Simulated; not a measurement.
## Si₅NH₁₃Cl₂: single-point calculation

The run: single-point calculation of Si₅NH₁₃Cl₂. Method and program: RKS PBE0-D4/def2-TZVPP.

The geometry is the product side of a reaction. The reaction was set up to form Si1–N5 and Cl2–H4 and to break Si1–Cl2 and H4–N5 (atoms counted from 1 in the order of the input); sticks are drawn by distance alone. The geometry comes from this level: PBE0-D4/def2-TZVP.

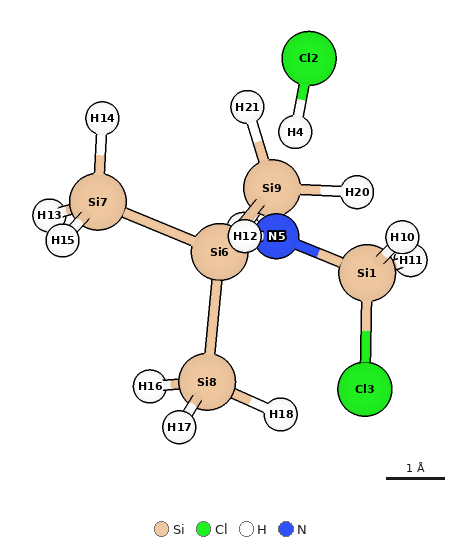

**Figure 1.** The input geometry (ball-and-stick view, seen at a tilt; atoms are numbered from 1 in the order of the input).

**The input**
```yaml
crystal:
  periodic: [false, false, false]
  atoms:
    - {symbol: Si, position_ang: [-0.565552, -1.235844, 2.279596]}
    - {symbol: Cl, position_ang: [2.512672, 1.184009, 2.323357]}
    - {symbol: Cl, position_ang: [-2.427250, -2.060181, 1.971656]}
    - {symbol: H, position_ang: [1.311317, 0.798367, 1.948699]}
    - {symbol: N, position_ang: [-0.335363, 0.198317, 1.341357]}
    - {symbol: Si, position_ang: [-0.101058, 0.208710, -0.426359]}
    - {symbol: Si, position_ang: [-0.135729, 2.439153, -1.133199]}
    - {symbol: Si, position_ang: [-1.762274, -0.973629, -1.589902]}
    - {symbol: Si, position_ang: [1.980948, -0.718034, -0.997782]}
    - {symbol: H, position_ang: [-0.473876, -0.900109, 3.715154]}
    - {symbol: H, position_ang: [0.436778, -2.225532, 1.840141]}
    - {symbol: H, position_ang: [-0.899863, 0.977127, 1.664880]}
    - {symbol: H, position_ang: [0.035938, 2.467142, -2.609722]}
    - {symbol: H, position_ang: [0.958210, 3.211001, -0.487489]}
    - {symbol: H, position_ang: [-1.439808, 3.070202, -0.785685]}
    - {symbol: H, position_ang: [-1.547719, -0.708423, -3.039610]}
    - {symbol: H, position_ang: [-3.121695, -0.507037, -1.208123]}
    - {symbol: H, position_ang: [-1.659658, -2.437726, -1.353214]}
    - {symbol: H, position_ang: [1.856532, -1.190003, -2.404874]}
    - {symbol: H, position_ang: [2.304220, -1.881460, -0.130514]}
    - {symbol: H, position_ang: [3.073237, 0.284149, -0.918367]}
basis:
  gaussian: {orbitals: def2-TZVPP}
hamiltonian: {xc: pbe0, dispersion: d4}
output: {orbitals: {seedname: orbitals}}
```

Launched with:
```bash
dft run in.yaml --threads 5 --pin off --events-out ev --progress --plain --max-ram 66560MiB --backend cuda --devices 0, --max-vram 37GiB
```

**What the program printed**
```
Functional definition: PBE0
  name "PBE0"
  cite "Adamo & Barone, J. Chem. Phys. 110, 6158 (1999) doi:10.1063/1.478522"
  cite "Perdew, Burke & Ernzerhof, Phys. Rev. Lett. 77, 3865 (1996) doi:10.1103/PhysRevLett.77.3865"
  parent pbe
  parameter a = 0.25
  parameter kappa = 0.804
  parameter beta = 0.06672455060314922
  exchange = (1 - a)*pbe_x(kappa = kappa, mu = beta*pi^2/3) + a*exact_x
  correlation = pbe_c(beta = beta)
3027 factors; their error is unknown
mean field evaluation 1: about -66107.9975 eV, gradient 5.6e1 eV
mean field evaluation 2: about -66097.9550 eV, gradient 8.4e1 eV
mean field evaluation 4: about -66113.9880 eV, gradient 4.3e0 eV
mean field evaluation 8: about -66114.0283 eV, gradient 5.6e-2 eV
mean field evaluation 16: about -66114.1754 eV, gradient 4.5e-5 eV
mean field -66114.17536393 eV, -2429.6511308269 hartree, gradient 4.5e-5 eV, S^2 0.000000; 0 other end points of the search recorded, 0 dependent functions left out
reference -66114.17541520 eV, -2429.6511327110 hartree; 62, 62 occupied and 445, 445 virtual orbitals, 3027 factors
Total energy: -66114.90428685 eV, -2429.6779182499 hartree
```

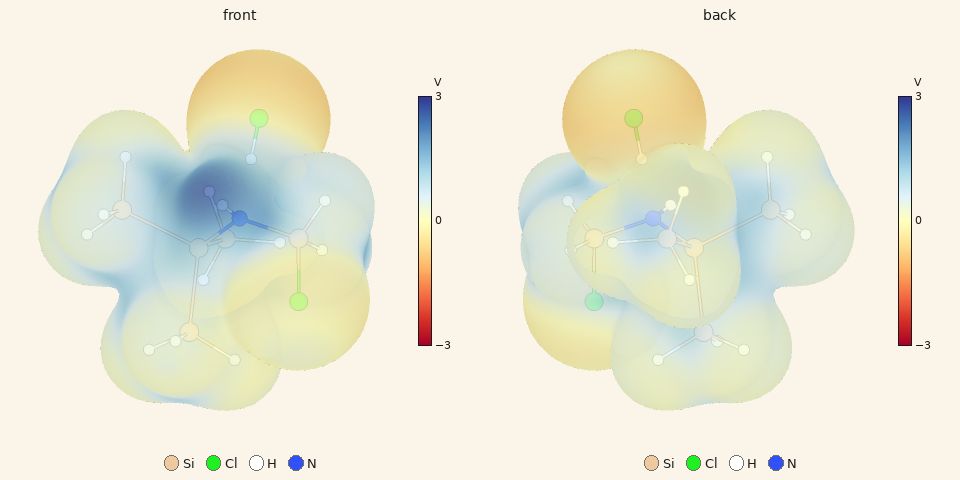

**Figure 2.** The electrostatic potential painted on the density surface at 0.002 e/bohr³, seen at a tilt and from behind; the colour scale runs from red (negative) to blue (positive). A positive charge is drawn to the negative regions and a negative charge to the positive ones.

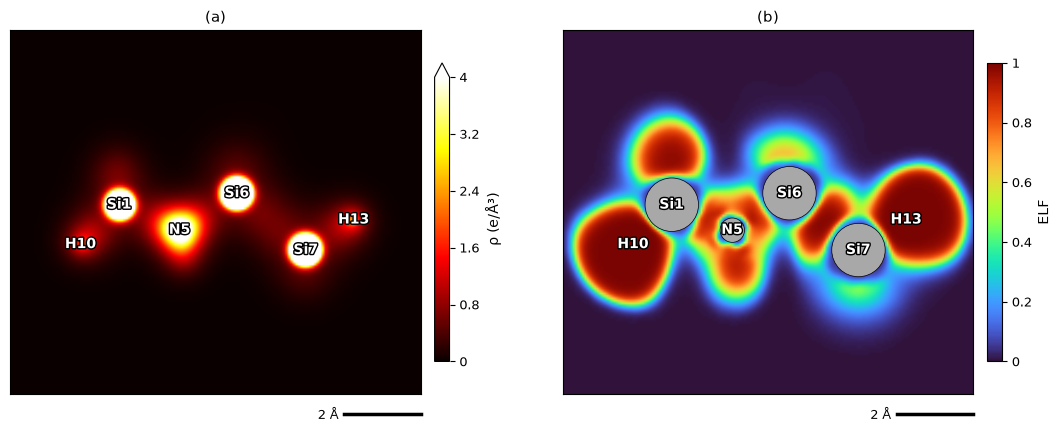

**Figure 3.** (a) total electron density; (b) ELF on the plane of atoms N5, Si6 and Si7. Grey discs, where drawn, cover atomic cores. The section cuts through Si, N and H sites. Si–Si (2.34 Å): ρ is about 0.63 e/Å³ halfway; the ELF peaks at about 1 between the atoms (a shared electron pair).

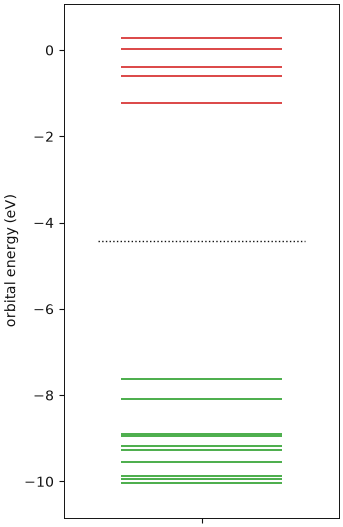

**Figure 4.** Orbital energies near the frontier; the dotted line parts filled from empty levels, and levels within 0.02 eV of each other stand side by side. Highest filled −7.63 eV, lowest empty −1.23 eV, 6.40 eV apart.

**Results in brief**

| quantity | value |
| --- | --- |
| outcome | converged |
| total energy | −66114.9043 eV |
| mean-field energy | −66114.1754 eV |
| dispersion energy | −0.7289 eV |
| SCF solution under orbital rotations | stable |
| HOMO | −7.63 eV |
| LUMO | −1.23 eV |
| hardware | 5 CPU threads and a GPU, shared host |
| wall time | 15 s (CPU time 8.2 s; the host was busy) |
| peak memory | 1.2 GiB |

Hardware used: one NVIDIA H100 GPU, with 5 threads of AMD EPYC 7R13. The machine and GPU were shared with other jobs. The program was a development build.
